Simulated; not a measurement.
# Relaxation around Te on the Ta site in LiTaO₃

Te on the Ta site in LiTaO₃, a crystal with space group R3c: neutral, in a supercell of 80 atoms whose total spin moment was set to 1 μB. The atoms were relaxed with PBEsol.

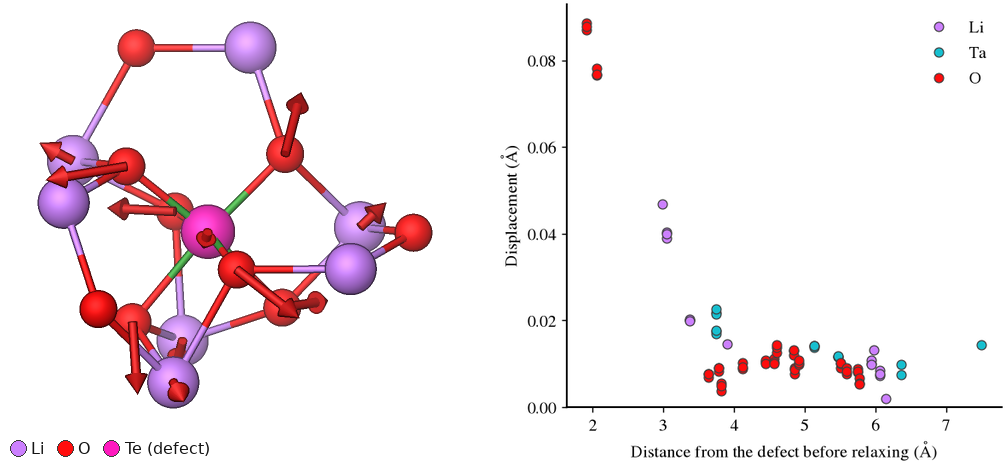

Left: the surroundings of the defect before relaxing, with arrows 17 times as long as the displacements. Right: how far each other atom moves.

The nearest neighbours of the Te atom are six O. Their distance from it grows from 1.99 to 2.04 Å on average. The largest displacement of another atom is 0.09 Å; beyond 5.1 Å, half the shortest distance between a defect and its periodic image, no atom moves by more than 0.02 Å.

Measured cost: 3.5 min on 4 threads of Arm Neoverse V1, shared host (relaxation of atoms, PBEsol, spin-polarised, Li16Ta15TeO48, 80 atoms, k-mesh 1×1×1, cutoff 420 eV).
